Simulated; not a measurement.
## Quasiparticle gap of CsSn2Br5 (I4/mcm)

How far does one-shot GW move the LDA gap of CsSn2Br5 (I4/mcm)?

Method: LDA, then G0W0 on it, plane waves, PAW.

**What was measured.**

- Gap 3.2 eV: optical gap from absorption edge; UV-vis absorption spectroscopy; film (“Versatile vapor phase deposition approach to cesium tin bromide materials CsSnBr3, CsSn2Br5 and Cs2SnBr6”, 2020, pmc:9055831).

**1. Set-up**

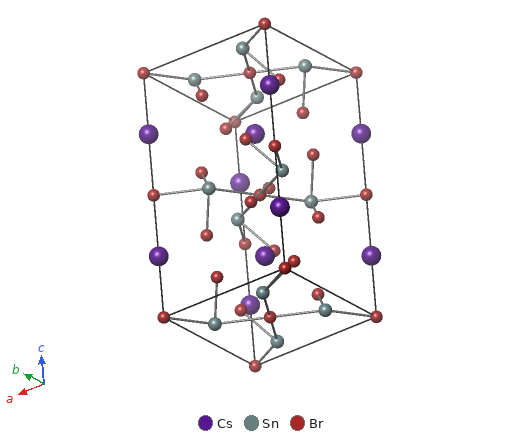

The starting structure, seen from a free direction (caesium purple, tin teal, bromine red). This picture shows the conventional cell, with its axes. Some periodic images of atoms are drawn too.

Structure file:

```cif
data_structure
_symmetry_space_group_name_H-M 'P 1'
_symmetry_Int_Tables_number 1
_cell_length_a 9.7134
_cell_length_b 9.7134
_cell_length_c 9.7134
_cell_angle_alpha 128.217
_cell_angle_beta 128.217
_cell_angle_gamma 76.273
_cell_volume 549.78
loop_
_atom_site_label
_atom_site_type_symbol
_atom_site_fract_x
_atom_site_fract_y
_atom_site_fract_z
_atom_site_occupancy
Cs1 Cs 0.75000 0.75000 0.00000 1
Cs2 Cs 0.25000 0.25000 0.00000 1
Sn3 Sn 0.81910 0.31910 0.13820 1
Sn4 Sn 0.31910 0.18090 0.50000 1
Sn5 Sn 0.18090 0.68090 0.86180 1
Sn6 Sn 0.68090 0.81910 0.50000 1
Br7 Br 0.50000 0.50000 0.00000 1
Br8 Br 0.00000 0.00000 0.00000 1
Br9 Br 0.78860 0.28860 0.82040 1
Br10 Br 0.28860 0.46820 0.50000 1
Br11 Br 0.46820 0.96820 0.17960 1
Br12 Br 0.96820 0.78860 0.50000 1
Br13 Br 0.71140 0.53180 0.50000 1
Br14 Br 0.21140 0.71140 0.17960 1
Br15 Br 0.03180 0.21140 0.50000 1
Br16 Br 0.53180 0.03180 0.82040 1
```

The cell and positions come from the Crystallography Open Database and are kept as given unless a step says otherwise. Spin-orbit coupling is left out unless a step names it. The default PAW set here is soft_2. Its files were made with PBE.

**2. Bands along the symmetry lines**

Levels along a band path and on the mesh show where this functional puts the band edges.

This step: DFT, LDA, plane waves, PAW.

File input.yaml:

```yaml
crystal:
  lattice:
    - [-4.2415, 4.2415, 7.64]
    - [4.2415, -4.2415, 7.64]
    - [4.2415, 4.2415, -7.64]
  atoms:
    - { symbol: Cs, position: [0.75, 0.75, 0.0] }
    - { symbol: Cs, position: [0.25, 0.25, 0.0] }
    - { symbol: Sn, position: [0.8191, 0.3191, 0.1382] }
    - { symbol: Sn, position: [0.3191, 0.1809, 0.5] }
    - { symbol: Sn, position: [0.1809, 0.6809, 0.8618] }
    - { symbol: Sn, position: [0.6809, 0.8191, 0.5] }
    - { symbol: Br, position: [0.5, 0.5, 0.0] }
    - { symbol: Br, position: [0.0, 0.0, 0.0] }
    - { symbol: Br, position: [0.7886, 0.2886, 0.8204] }
    - { symbol: Br, position: [0.2886, 0.4682, 0.5] }
    - { symbol: Br, position: [0.4682, 0.9682, 0.1796] }
    - { symbol: Br, position: [0.9682, 0.7886, 0.5] }
    - { symbol: Br, position: [0.7114, 0.5318, 0.5] }
    - { symbol: Br, position: [0.2114, 0.7114, 0.1796] }
    - { symbol: Br, position: [0.0318, 0.2114, 0.5] }
    - { symbol: Br, position: [0.5318, 0.0318, 0.8204] }
kpoints:
  mp_grid: { grid: [4, 4, 4] }
  band_path:
    path:
      - [[0.0, 0.0, 0.0], [0.0, 0.0, 0.5], [0.25, 0.25, 0.25], [0.0, 0.5, 0.0], [0.0, 0.0, 0.0], [0.5, 0.5, -0.5], [0.32705348, 0.67294652, -0.32705348]]
      - [[-0.32705348, 0.32705348, 0.32705348], [0.0, 0.0, 0.0]]
      - [[0.0, 0.0, 0.5], [-0.15410695, 0.15410695, 0.5]]
      - [[0.5, 0.5, -0.15410695], [0.5, 0.5, -0.5]]
    npoints: 10
hamiltonian:
  xc: lda
scf:
  occupations: { method: fermi_dirac, width: 0.02 }
  n_extra_bands: 9
output:
  eigenvalues: true
  write_density: true
  write_potential: true
  elf: true
  volumetric_format: npy
```

The run is started by

```bash
> dft run input.yaml --threads 3 --pin off --max-ram 92160MiB --backend cuda --events-out ev --progress --plain --runs-dir out --devices 1 --max-vram 13GiB  # rebuilt from the run's record
```

Numbers of over 12 decimals in the logs are rounded to 6 here.

Output:

```text
scf.n_extra_bands = 9 over 72 filled bands (N_el = 144.0): the run solves 81 bands
GPUs: using 1 of 1 available (devices: 1).
Engine: dft, x86_64-unknown-linux-gnu
Pseudopotentials: kind: paw
Pseudopotential: Cs, paw, valence charge 9, recommended cutoff 420 eV (normal), Cs.paw
Pseudopotential: Sn, paw, valence charge 14, recommended cutoff 420 eV (normal), Sn.paw
Pseudopotential: Br, paw, valence charge 7, recommended cutoff 420 eV (normal), Br.paw
Functional definition: SPW92
  exchange = slater_x
  correlation = pw_c
device memory: the entry about to start is reckoned to put 7.0 GiB on a device that reports 50.7 GiB free (of which the cap on the GPU budget leaves the run 13.0 GiB)
GPU FFT provider: cuFFT
GPU libraries: cuBLAS 13.8.2, cuFFT 12.4.0, cuSOLVER 12.3.4
Crystal: 16 atoms, lattice volume = 549.784 Å³
Basis set: ecut = 420 eV, 10805 PW (Γ)
Bands: 81, of which v1, the nominal top of the filled ones, is band 72 counted from 1 (71 counted from 0)
Symmetry: 16 space group operations
Space group: I4/mcm (ITA 140), of the structure as read, at distance tolerance 8.2e-5 Å
k-points: 13 of 64
Non-local potential: Cs, projectors of the file, l = 0: 3, l = 1: 2, l = 2: 2, l = 3: 2
Non-local potential: Sn, projectors of the file, l = 0: 2, l = 1: 2, l = 2: 2, l = 3: 2
Non-local potential: Br, projectors of the file, l = 0: 2, l = 1: 2, l = 2: 2
PAW form: soft (Blöchl's): semilocal exchange-correlation on the pseudo side does not see the compensation charge
PAW frozen core: Cs, regenerated for the run's functional, and the local potential with it (the file was generated under x = pbe(κ = 0.804, μ = 0.219515), c = pbe(β = 0.066725))
PAW frozen core: Sn, regenerated for the run's functional, and the local potential with it (the file was generated under x = pbe(κ = 0.804, μ = 0.219515), c = pbe(β = 0.066725))
PAW frozen core: Br, regenerated for the run's functional, and the local potential with it (the file was generated under x = pbe(κ = 0.804, μ = 0.219515), c = pbe(β = 0.066725))
PAW one-centre angular grid: Cs, 194 points (default); XC on 64 Gauss nodes
PAW one-centre angular grid: Sn, 590 points (default); XC on 64 Gauss nodes
PAW one-centre angular grid: Br, 110 points (default); XC on 64 Gauss nodes
Initial density: superposition of atomic densities (neutral atoms: chi_scale 0, normalization atom), corrected by the library's trained network
Initial wavefunctions: pseudopotential atomic-orbital guess
GPU buffer pool allocated for 373248 grid points (all kernels)
GPU transforms: local potential and band sums: pruned to the plane-wave sphere, on 72×72×72
Functional: x = slater, c = lda
SCF iter   1: F=—  HF=-61482.900252 eV  |F-HF|=—  |Δ(HF+E_count)|=         —  Δρ=4.11e-3  dr2=6.11e-2  ethr=1.77e-3  ⟨swp⟩=7.6  Hψ=4657  notcnv=0
preconditioner: auto → Resta (q_TF=auto, 2.182 Å⁻¹)  ε∞=4.4  [insulator: Δε(μ)=2.208 eV  Ē_g=8.610 eV  σ=0.020 eV  W_gap=1.00  n_scr=88 (ndim 8)  ℏωp=15.8 eV  f_vac=0.054  D(μ)=0.00/eV (n_scr^D=0)  ε∞_Penn≈4.4]
SCF iter   2: F=—  HF=-61482.885513 eV  |F-HF|=—  |Δ(HF+E_count)|=   1.47e-2  Δρ=2.26e-3  dr2=2.01e-2  ethr=4.24e-5  ⟨swp⟩=2.9  Hψ=2039  notcnv=0  defer=47
SCF iter   3: F=—  HF=-61482.880501 eV  |F-HF|=—  |Δ(HF+E_count)|=   5.01e-3  Δρ=3.59e-4  dr2=8.15e-4  ethr=1.40e-5  ⟨swp⟩=2.0  Hψ=2012  notcnv=0  defer=47
SCF iter   4: F=—  HF=-61482.880381 eV  |F-HF|=—  |Δ(HF+E_count)|=   1.20e-4  Δρ=1.29e-4  dr2=1.14e-4  ethr=5.66e-7  ⟨swp⟩=2.0  Hψ=1942  notcnv=0  defer=47
SCF iter   5: F=—  HF=-61482.880250 eV  |F-HF|=—  |Δ(HF+E_count)|=   1.31e-4  Δρ=4.65e-5  dr2=1.71e-5  ethr=7.90e-8  ⟨swp⟩=2.0  Hψ=1932  notcnv=0  defer=47
SCF iter   6: F=—  HF=-61482.880739 eV  |F-HF|=—  |Δ(HF+E_count)|=   4.89e-4  Δρ=1.84e-5  dr2=2.26e-6  ethr=1.18e-8  ⟨swp⟩=2.6  Hψ=1663  notcnv=0  defer=47
SCF iter   7: F=—  HF=-61482.880738 eV  |F-HF|=—  |Δ(HF+E_count)|=   4.73e-7  Δρ=3.81e-6  dr2=1.34e-7  ethr=1.57e-9  ⟨swp⟩=2.0  Hψ=1928  notcnv=0  defer=47
SCF iter   8: F=-61482.880738 eV  HF=-61482.880738 eV  |F-HF|=4.12e-9  |Δ(HF+E_count)|=   4.92e-8  Δρ=8.04e-7  dr2=6.59e-9  ethr=6.94e-11  ⟨swp⟩=8.8  Hψ=3333  notcnv=0
SCF 1 converged in 8 iterations: F = -61482.880738 eV  dr2 = 6.59e-9
  greatest PAW one-centre occupation: 0.993 electrons in one spin orbital (limit 2), on the Sn atom at site 5 (counted from 0), in its partial waves of l = 2
device memory: the entry about to start is reckoned to put 6.1 GiB on a device that reports 42.5 GiB free (of which the cap on the GPU budget leaves the run 13.0 GiB)
NSCF: frozen V_eff on 94 k-points
SCF converged after 8 iterations
Free energy (F): -61482.880738 eV
Harris-Foulkes:  -61482.880738 eV  (|F-HF|=4.12e-9)
Internal energy: -61482.880738 eV  (E = F + TS)
E sigma→0 (E₀):  -61482.880738 eV
Fermi energy:    4.408746 eV
--- Per-component energies (eV) ---
  E_band       = -915.635548
  E_kinetic    = 2362.420949
  E_local      = -8744.116054  (includes V_loc(G=0)·N_el)
  E_nonlocal   = 668.024780
  E_hartree    = 4026.824215
  E_xc         = -4474.843670
  E_vxc        = -1695.906076  (∫ρ·V_xc dr)
  E_paw        = -47375.197240  (= ΣΔE_a)
  E_vpaw       = -1559.708906  (= ΣTr[D̂ρ^β])
  E_aug_tail   = -0.000006  (compensation charges beyond the density's cutoff)
  E_ewald      = -7950.299530
  E_core_change = 4.305818  (= ΣΔE_core)
  E_smearing   = -0.000000  (= −TS)
  E_closure    = -0.000000  (closes the sum)
  Σ components = -61482.880738   (vs F -61482.880738, Δ=0.00e0)
--- Band table (eV; the first three rows and the last of 13) ---
  k-point 0: bands = [... 68 lower, 2.6326, 2.7206, 3.0023, 3.0023, 5.5343, 6.1721, 6.6751, 6.8148, ... 5 higher]
  k-point 1: bands = [... 68 lower, 2.6841, 2.8937, 2.9389, 3.1525, 5.8425, 6.4509, 6.7889, 6.8806, ... 5 higher]
  k-point 2: bands = [... 68 lower, 2.9174, 2.9661, 3.0595, 3.2068, 5.8613, 5.8613, 6.7964, 6.8724, ... 5 higher]
  k-point 12: bands = [... 68 lower, 2.7649, 2.9204, 3.0500, 3.0500, 5.5212, 5.9573, 6.2022, 6.8456, ... 5 higher]
```

Run time: 9.7 s. Hardware: 1 × NVIDIA H100 80GB HBM3 (shared by 6 runs) with 3 threads of AMD EPYC 7R13 (Zen 3), shared host; peak memory 1.3 GiB.

This step gave:

```
filled bands         : 72
gap                  : 2.242 eV
valence top at       : k = (0.500, 0.500, -0.223)
conduction bottom at : M
least direct gap     : 2.471 eV
```

Over mesh and path the gap is 2.242 eV, from k = (0.500, 0.500, -0.223) to k = (0.500, 0.500, -0.500). The least direct gap found is 2.471 eV, at k = (0.500, 0.500, -0.465). On the 4×4×4 mesh alone the same run gives 2.245 eV, so that mesh misses an edge of LDA: 2.245 − 2.242 = +0.003 eV.

Electronic bands along the path, in eV, zero at the top of the highest nominally filled band:

| point | band 69 | band 70 | band 71 | band 72 | band 73 | band 74 | band 75 | band 76 |
| --- | --- | --- | --- | --- | --- | --- | --- | --- |
| Γ | -0.65 | -0.56 | -0.28 | -0.28 | 2.26 | 2.89 | 3.40 | 3.54 |
| X | -0.36 | -0.31 | -0.22 | -0.07 | 2.58 | 2.58 | 3.52 | 3.59 |
| P | -0.31 | -0.31 | -0.15 | -0.15 | 2.58 | 2.58 | 3.63 | 3.63 |
| N | -0.63 | -0.63 | -0.05 | -0.05 | 3.33 | 3.33 | 3.47 | 3.47 |
| Γ | -0.65 | -0.56 | -0.28 | -0.28 | 2.26 | 2.89 | 3.40 | 3.54 |
| M | -0.51 | -0.36 | -0.23 | -0.23 | 2.24 | 2.68 | 2.92 | 3.57 |
| S | -0.68 | -0.49 | -0.08 | -0.04 | 2.97 | 3.19 | 3.25 | 3.58 |
| jump to S0 | -0.68 | -0.49 | -0.08 | -0.04 | 2.97 | 3.19 | 3.25 | 3.58 |
| Γ | -0.65 | -0.56 | -0.28 | -0.28 | 2.26 | 2.89 | 3.40 | 3.54 |
| jump to X | -0.36 | -0.31 | -0.22 | -0.07 | 2.58 | 2.58 | 3.52 | 3.59 |
| R | -0.57 | -0.30 | -0.21 | -0.01 | 2.59 | 2.88 | 3.42 | 3.66 |
| jump to G | -0.57 | -0.30 | -0.21 | -0.01 | 2.59 | 2.88 | 3.42 | 3.66 |
| M | -0.51 | -0.36 | -0.23 | -0.23 | 2.24 | 2.68 | 2.92 | 3.57 |

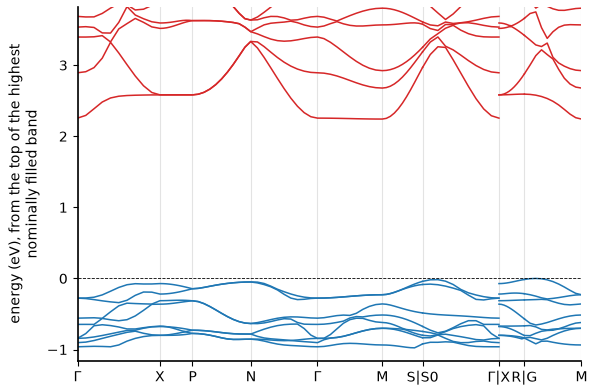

Electronic bands along the path; lines of filled and empty bands in two colours.

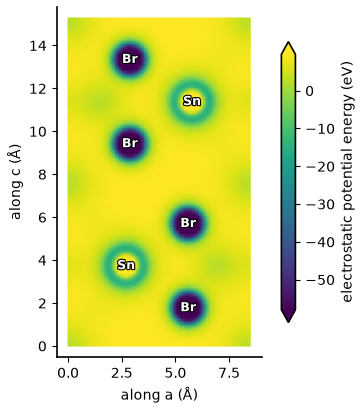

Electrostatic potential energy in the ac plane of the conventional cell at fractional y = 0.160, with atoms of Sn and Br within 0.2 Å of it. With pseudopotentials it is smooth inside the atoms' cores, unlike the true potential. The map starts off the cell's origin, so that atoms lie inside it.

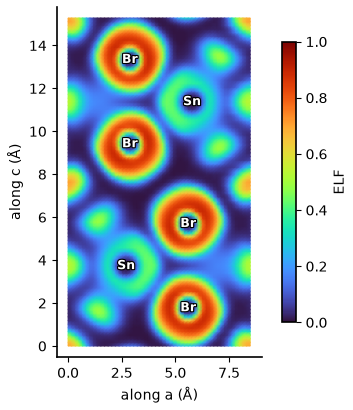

ELF in the ac plane of the conventional cell at fractional y = 0.160, with atoms of Sn and Br within 0.2 Å of it. It is the smooth field of the valence electrons, not physical close to the nuclei. The map starts off the cell's origin, so that atoms lie inside it.

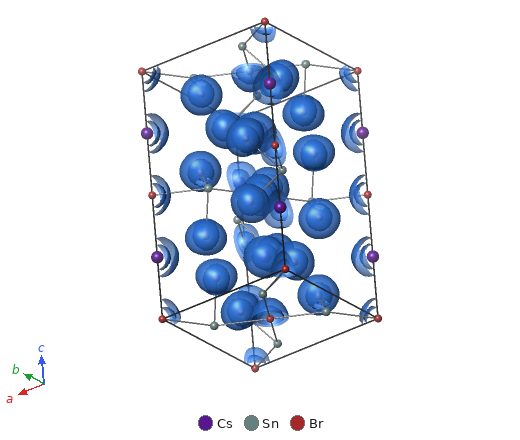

Surface of ELF = 0.82.

(Part 1 of 3 ends here.)

[Paths, hosts, dates, memory and timing lines, banners, echoed tables and standing remarks are left out of the program output.]

[Logs are printed without paths, hosts, clocks, repeated set-up lines and the standing remarks that a program may print on its own settings, such as how far it seeks lower states.]

[Runs of the session that timed out or met a known fault of the program may be left out.]

[Cells called generated may have been cut or substituted from an entry of the Crystallography Open Database or the Materials Project.]

[Hosts, paths, dates, database ids (printed as entryN), source tags and the programs' standing remarks are cut or masked in the printed files.]

[Where an RPA ε∞ is given, it is that of the G0W0 mesh and is not shown converged in it. Names of k-points follow the symmetry that the program found, which can be lower than the space group named. Band edges on a path are those of the sampled points; other points can move an edge, and change direct to indirect where valleys lie close.]

[Hybrid gaps are those of their k-mesh and are not shown converged in it.]
